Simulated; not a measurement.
# AlGeF (triplet): from Hartree-Fock to the top rungs at distance Al2–Ge3 = 2.413 Å, cc-pVDZ, part 2 of 2

Gaussian basis; cc-pVDZ, core rule «outside noble gas», up to 20 orbitals frozen. The steps go on from the part before.

### 9 CASSCF and MRCISD+Q, 4 electrons in 4 orbitals

Contents of in.yaml:

```yaml
crystal:
  periodic: [false, false, false]
  atoms:
    - {symbol: F, position_ang: [0.000000, 0.000000, -1.903100]}
    - {symbol: Al, position_ang: [0.000000, 0.000000, -0.254900]}
    - {symbol: Ge, position_ang: [0.000000, 0.000000, 2.158000]}
basis:
  gaussian: {orbitals: cc-pVDZ}
magnetization: {spin_polarized: false, initial_magnetization: 2}
correlation: {method: fic_mrcisd_q, electrons: outside_noble_gas, active_space: {window: {electrons: 4, orbitals: 4}}}
```

Run with:

```
> dft run in.yaml --threads 1 --pin off --events-out ev --progress --plain --max-ram 2393MiB
```

The program printed:

```text
Functional definition: HF
  name "HF"
  cite "Fock, Z. Phys. 61, 126 (1930) doi:10.1007/BF01340294"
  parent pbe
  exchange = exact_x
  correlation = 0
638 factors; integrals over basis functions are off by at most 7.2e-4 eV
mean field evaluation 1: about -65760.7730 eV, gradient 2.9e1 eV
mean field evaluation 2: about -65760.7774 eV, gradient 2.9e1 eV
mean field evaluation 4: about -65762.6300 eV, gradient 1.4e0 eV
mean field evaluation 8: about -65762.6502 eV, gradient 1.7e-3 eV
mean field -65762.65018882 eV, -2416.7328189138 hartree, gradient 3.3e-6 eV, S^2 2.000000; 0 other end points of the search recorded, 0 dependent functions left out
reference -65762.65018882 eV, -2416.7328189138 hartree; 28, 26 occupied and 31, 33 virtual orbitals, 638 factors
state -65763.07069039 eV, -2416.7482720615 hartree
contracted CI cycle   1: correlation 0.00000000 eV, 0.0000000000 hartree, residual 3.03e1 eV
contracted CI cycle   2: correlation -7.14695519 eV, -0.2626457590 hartree, residual 5.11e0 eV
contracted CI cycle   3: correlation -7.41695591 eV, -0.2725681024 hartree, residual 1.53e0 eV
contracted CI cycle   4: correlation -7.45025387 eV, -0.2737917797 hartree, residual 5.88e-1 eV
contracted CI cycle   5: correlation -7.45552260 eV, -0.2739854021 hartree, residual 2.68e-1 eV
contracted CI cycle   6: correlation -7.45664755 eV, -0.2740267431 hartree, residual 1.12e-1 eV
contracted CI cycle   7: correlation -7.45683703 eV, -0.2740337063 hartree, residual 4.85e-2 eV
contracted CI cycle   8: correlation -7.45686985 eV, -0.2740349125 hartree, residual 1.95e-2 eV
contracted CI cycle   9: correlation -7.45687520 eV, -0.2740351091 hartree, residual 8.30e-3 eV
contracted CI cycle  10: correlation -7.45687606 eV, -0.2740351406 hartree, residual 3.14e-3 eV
contracted CI cycle  11: correlation -7.45687619 eV, -0.2740351454 hartree, residual 1.23e-3 eV
state -65763.07069039 eV, -2416.7482720615 hartree; corrected -65771.34883059 eV, -2417.0524881027 hartree
state -65762.94655390 eV, -2416.7437101295 hartree
contracted CI cycle   1: correlation 0.00000000 eV, 0.0000000000 hartree, residual 3.11e1 eV
contracted CI cycle   2: correlation -7.33224192 eV, -0.2694549207 hartree, residual 4.04e0 eV
contracted CI cycle   3: correlation -7.55979709 eV, -0.2778174187 hartree, residual 1.33e0 eV
contracted CI cycle   4: correlation -7.58276080 eV, -0.2786613198 hartree, residual 3.63e-1 eV
contracted CI cycle   5: correlation -7.58503335 eV, -0.2787448344 hartree, residual 1.14e-1 eV
contracted CI cycle   6: correlation -7.58522575 eV, -0.2787519049 hartree, residual 3.53e-2 eV
contracted CI cycle   7: correlation -7.58524476 eV, -0.2787526033 hartree, residual 1.13e-2 eV
contracted CI cycle   8: correlation -7.58524675 eV, -0.2787526765 hartree, residual 3.47e-3 eV
contracted CI cycle   9: correlation -7.58524696 eV, -0.2787526844 hartree, residual 1.33e-3 eV
contracted CI cycle  10: correlation -7.58524699 eV, -0.2787526854 hartree, residual 4.29e-4 eV
state -65762.94655390 eV, -2416.7437101295 hartree; corrected -65771.33227730 eV, -2417.0518797805 hartree
state -65763.07069039 eV, -2416.7482720615 hartree; corrected -65771.34883059 eV, -2417.0524881027 hartree
2 active orbitals were swapped for others, from the solution at -65762.94649452 eV, -2416.7437079476 hartree to that at -65763.07067121 eV, -2416.7482713568 hartree; typed "places" are swapped only where nearly empty or full, and so, without "given_window_search", are "orbital_numbers", "shells" and a window whose orbitals a file names under [Active]
Total energy: -65771.34883059 eV, -2417.0524881027 hartree
```

Run time: 9.5 s. Hardware: 1 thread of Intel Xeon Platinum 8488C, shared host.

From the report: 36 determinants; active occupations 1.99, 1.00, 1.00, 0.01.

### 10 CASSCF and NEVPT2, 4 electrons in 4 orbitals

in.yaml, as its differences from that of step 9:

```diff
@@ -9,2 +9,2 @@
 magnetization: {spin_polarized: false, initial_magnetization: 2}
-correlation: {method: fic_mrcisd_q, electrons: outside_noble_gas, active_space: {window: {electrons: 4, orbitals: 4}}}
+correlation: {method: sc_nevpt2, electrons: outside_noble_gas, active_space: {window: {electrons: 4, orbitals: 4}}}
```

Same command.

The program printed:

```text
Functional definition: HF
  name "HF"
  cite "Fock, Z. Phys. 61, 126 (1930) doi:10.1007/BF01340294"
  parent pbe
  exchange = exact_x
  correlation = 0
638 factors; integrals over basis functions are off by at most 7.2e-4 eV
mean field evaluation 1: about -65760.7730 eV, gradient 2.9e1 eV
mean field evaluation 2: about -65760.7774 eV, gradient 2.9e1 eV
mean field evaluation 4: about -65762.6300 eV, gradient 1.4e0 eV
mean field evaluation 8: about -65762.6502 eV, gradient 1.7e-3 eV
mean field -65762.65018882 eV, -2416.7328189138 hartree, gradient 3.3e-6 eV, S^2 2.000000; 0 other end points of the search recorded, 0 dependent functions left out
reference -65762.65018882 eV, -2416.7328189138 hartree; 28, 26 occupied and 31, 33 virtual orbitals, 638 factors
state -65763.07069039 eV, -2416.7482720615 hartree
state -65763.07069039 eV, -2416.7482720615 hartree; corrected -65770.54426108 eV, -2417.0229207186 hartree
state -65762.94655390 eV, -2416.7437101295 hartree
state -65762.94655390 eV, -2416.7437101295 hartree; corrected -65770.65683260 eV, -2417.0270576458 hartree
state -65762.94655390 eV, -2416.7437101295 hartree; corrected -65770.65683260 eV, -2417.0270576458 hartree
WARN: the results are in doubt because another end's mean lies 0.124 eV lower, and its corrected mean 0.113 eV higher
Total energy: -65770.65683260 eV, -2417.0270576458 hartree
In doubt: another end's mean lies 0.124 eV lower, and its corrected mean 0.113 eV higher
```

Run time: 9.5 s. Hardware: 1 thread of Intel Xeon Platinum 8488C, shared host.

From the report: 10 determinants; active occupations 1.97, 1.00, 1.00, 0.03. The program marks this result as in doubt; its last lines say why.

### 11 All levels against the top one

The yardstick is UCCSDT(Q), where the cluster series has nearly closed. Rows without a time come out of other runs: HF, MP2 and CCSD of CCSD(T), CCSDT of CCSDT(Q), CASSCF and MRCISD of the multireference runs.

Differences are taken before rounding.

```
       method  energy from the lowest RHF (kcal/mol)  from UCCSDT(Q) (kcal/mol)   time
          RHF                                   0.00                    +205.63       
          UHF                                  -2.18                    +203.44       
         RMP2                                -185.91                     +19.72       
         UMP2                                -185.39                     +20.24       
         CISD                                -180.26                     +25.37  8.5 s
        RCCSD                                -198.86                      +6.77       
        UCCSD                                -199.03                      +6.60       
     RCCSD(T)                                -204.12                      +1.50    4 s
     UCCSD(T)                                -204.23                      +1.40  4.4 s
      BCCD(T)                                -204.21                      +1.42    7 s
       RCCSDT                                -204.93                      +0.69       
       UCCSDT                                -205.06                      +0.57       
    RCCSDT(Q)                                -205.44                      +0.19   50 s
    UCCSDT(Q)                                -205.63                          0   48 s
  CASSCF pair                                  -9.70                    +195.93       
  MRCISD pair                                -181.66                     +23.97       
MRCISD+Q pair                                -200.60                      +5.03  9.5 s
```

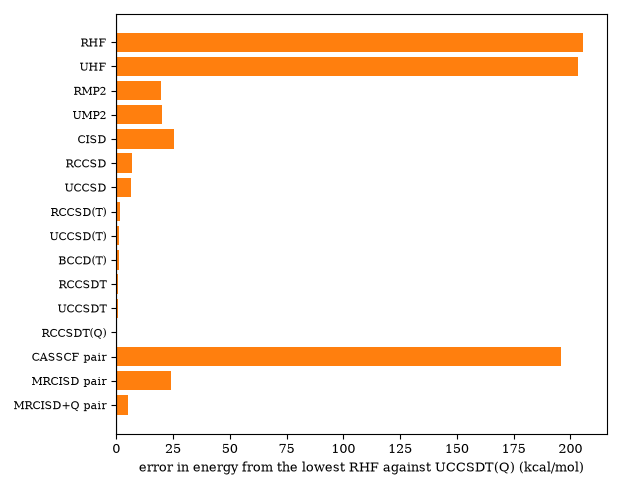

Error of each method against UCCSDT(Q).

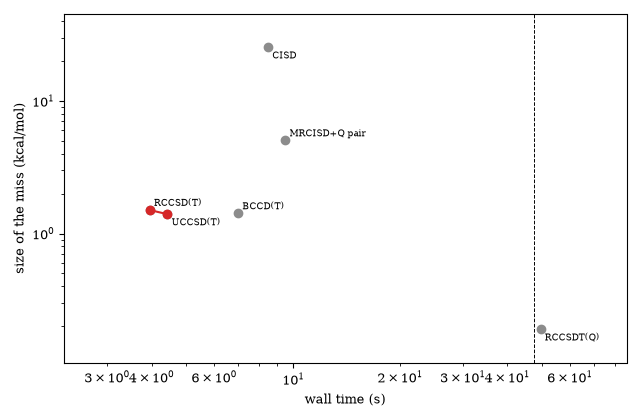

Miss against cost. Red marks the levels that no quicker level drawn beats (of those quicker than the yardstick), and the dashed line is the time of UCCSDT(Q). Times are from a shared host.

Not comparable, so not listed: CASSCF and NEVPT2, 4 electrons in 4 orbitals (they don't share determinant, frozen orbitals or solution with the rows shown, or repeat one).

### 12 What came out

The summary covers parts 1 to 2.

| quantity | value |
| --- | --- |
| UCCSDT(Q) below the RHF energy | -8.9169 eV |
| RMP2 from UCCSDT(Q) | +19.72 kcal/mol |
| UMP2 from UCCSDT(Q) | +20.24 kcal/mol |
| RCCSD from UCCSDT(Q) | +6.77 kcal/mol |
| RCCSD(T) from UCCSDT(Q) | +1.50 kcal/mol |
| UCCSD(T) from UCCSDT(Q) | +1.40 kcal/mol |
| RCCSDT(Q) from UCCSDT(Q) | +0.19 kcal/mol |
| MRCISD+Q pair from UCCSDT(Q) | +5.03 kcal/mol |
| levels within 1 kcal/mol (43 meV) | RCCSDT, UCCSDT, RCCSDT(Q) |
| T1 diagnostic | 0.020 |

What this shows: RCCSD(T) lands +1.50 kcal/mol from the yardstick (0.7 % of the correlation energy). These misses are within one basis, not against nature; the frozen cores of restricted and unrestricted runs differ, which can shift their rows.

For cost: UCCSD(T) gets within 1.40 kcal/mol in 4.4 s, where UCCSDT(Q) took 48 s; the quickest level in the cost chart, RCCSD(T), takes 4 s and misses by 1.50 kcal/mol.
